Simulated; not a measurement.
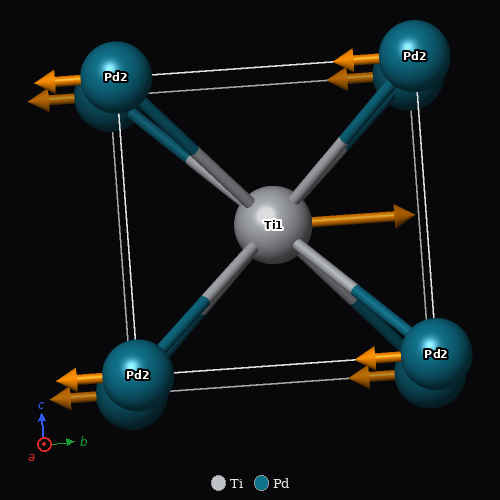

The system is TiPd (Pm-3m, No. 221; 2 atoms in the cell); the picture shows the reference structure; orange arrows give the pattern of the mode. The energy is mapped over a normal mode and a strain (zone-centre modes of the 2-atom cell of this scan) (x, y and z along the cube axes). The first coordinate is: amplitude of mode 5 (163 cm⁻¹), largest displacement in the unstrained cell; the second: equal normal strain along x, y and z. Nothing is relaxed (the pattern is fixed in fractional coordinates). The grid has 7 × 7 points; 28 points were computed and 21 follow by symmetry. Points are written as (first, second). Energies: meV per cell, counted from the lowest grid point. Theory: DFT PBE, scalar-relativistic, plane waves, PAW. Settings: cutoff 520 eV, k-mesh 14×14×14, gaussian smearing 0.15 eV, no spin polarisation.

Its coordinates:

```
CELL_PARAMETERS angstrom
3.17566 0.00000 0.00000
0.00000 3.17566 0.00000
0.00000 0.00000 3.17566
ATOMIC_POSITIONS crystal
Ti 0.50000 0.50000 0.50000
Pd 0.00000 0.00000 0.00000
```

The input of one point:

```yaml
crystal:
  lattice:
    - [3.1756638791, 0.0, 0.0]
    - [0.0, 3.1756638791, 0.0]
    - [0.0, 0.0, 3.1756638791]
  atoms:
    - { symbol: Ti, position: [0.5, 0.5, 0.5] }
    - { symbol: Pd, position: [0.0, 0.0, 0.0] }
basis:
  ecutwfc: 520.0
kpoints:
  mp_grid: { grid: [14, 14, 14] }
hamiltonian:
  xc: pbe
  pseudopotentials: { kind: paw }
scf:
  occupations: { method: gaussian, width: 0.15 }
output:
  forces: true
  stress: true
  eigenvalues: true
```

Range: amplitude of mode 5 (163 cm⁻¹), largest displacement in the unstrained cell from −0.297 to 0.297 Å; equal normal strain along x, y and z from −2.50 to 2.50 %.

**What will the energy surface look like?**

The lowest grid point is at (0.000 Å, 0.00 %). No other kind of well shows on this grid. The highest grid point, (−0.297 Å, −2.50 %), lies 497 meV above the lowest.

```
second ↓, first →  −0.297  −0.198  −0.099  0.000  0.099  0.198  0.297
             2.50     251     159      98     77     98    159    251
             1.67     242     133      60     35     60    133    242
             0.83     251     123      38      9     38    123    251
             0.00     279     131      33      0     33    131    279
            −0.83     328     159      48     10     48    159    328
            −1.67     400     209      84     41     84    209    400
            −2.50     497     282     142     94    142    282    497
```

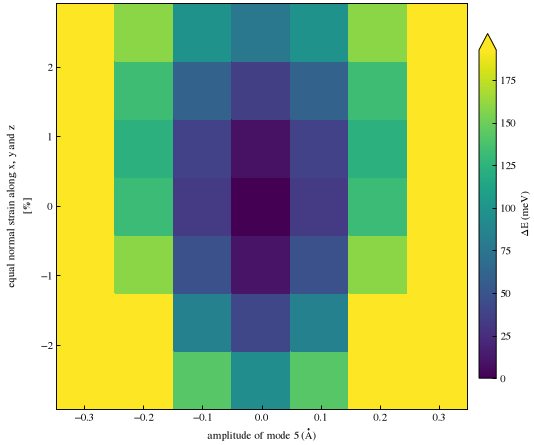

In the figure: one coloured cell a grid point, one colour for all values above the top of the scale.

Time for the 28 points that were run: 13 min on 1 thread of Arm Neoverse N1 (shared host).
